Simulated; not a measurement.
System: NiIr$_{3}$.

Space group I4/mmm; computed without spin polarisation. The cell comes from a database of computed structures, not from a measurement.

Input

```
crystal:
  lattice:
    - [3.7619003, 0.0, 0.0]
    - [0.0, 3.7619003, 0.0]
    - [-1.88095015, -1.88095015, 3.80138303]
  atoms:
    - { symbol: Ni, position: [0.0, 0.0, 0.0] }
    - { symbol: Ir, position: [0.25, 0.75, 0.5] }
    - { symbol: Ir, position: [0.75, 0.25, 0.5] }
    - { symbol: Ir, position: [0.5, 0.5, 0.0] }
basis:
  ecutwfc: 500
  fft_grid_basis: typed
kpoints:
  mp_grid: { grid: [10, 10, 10] }
hamiltonian:
  xc: r2scan
  pseudopotentials: { kind: paw }
scf:
  occupations: { method: gaussian, width: 0.05 }
output:
  forces: true
  stress: true
  eigenvalues: true
  bader: true
  write_density: true
  volumetric_format: npy
  elf: true
```

Command:

```sh
dft run input.yaml --threads 1 --pin off --max-ram 2560MiB --backend cpu --events-out ev --progress --plain --runs-dir out
```

The picture shows the conventional cell (a = 3.76 Å, b = 3.76 Å, c = 7.60 Å, α = 90.00°, β = 90.00°, γ = 90.00°).

Level of theory: DFT r2SCAN, scalar-relativistic, plane waves, PAW.

What will a map of ρ − Σ ρ(atoms) show?

Ir–Ni (2.66 Å): Δρ is +0.02 e/Å³ at the midpoint. Ir–Ir (2.66 Å): Δρ is +0.05 e/Å³ at the midpoint. Over the whole cell, outside the masked cores, the largest gain, 0.06 e/Å³, lies 1.2 Å from an iridium nucleus, and the largest loss lies at the edge of the masked core of Ir. The rearranged charge, half the integral of |Δρ|, is about 0.16 e an atom. Bader charges: Ni +0.34 and Ir −0.14 to −0.07 e. Among metals such charges hang on how the charge between the atoms is shared out.

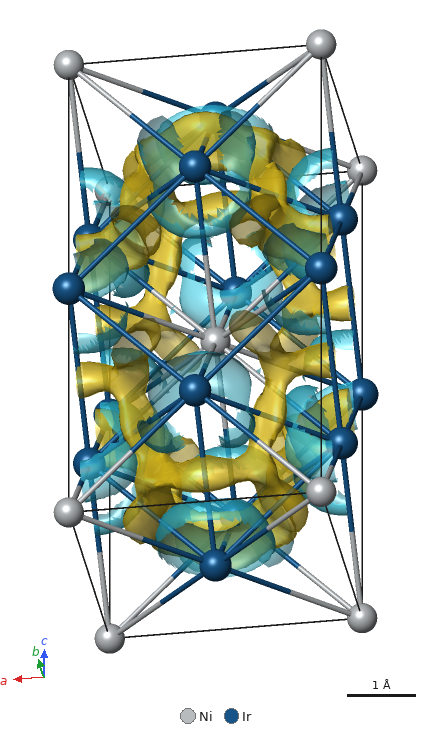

Computed deformation density: yellow surfaces at +0.03 and cyan ones at −0.03 e/Å³, in the conventional cell seen at an oblique angle (the regions close to the nuclei are left out).

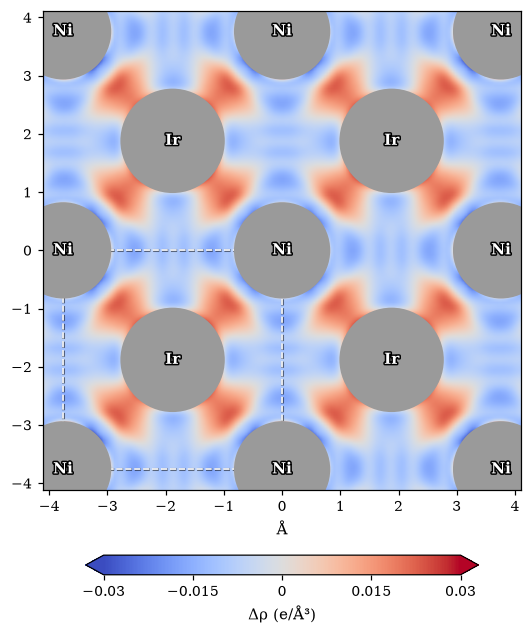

Computed deformation density: a map on the (001) plane of the conventional cell, with grey discs over the atomic cores.

Cores are masked to 0.8 Å (Ni) and 0.9 Å (Ir).

In a PAW calculation such maps are meaningful between the atoms, not at the nuclei.

The run behind this (4 atoms in its input) took 2.1 min of wall time on one thread of Arm Neoverse N1, with a peak memory of 0.61 GiB. The host was shared with other jobs. The program was a development build.
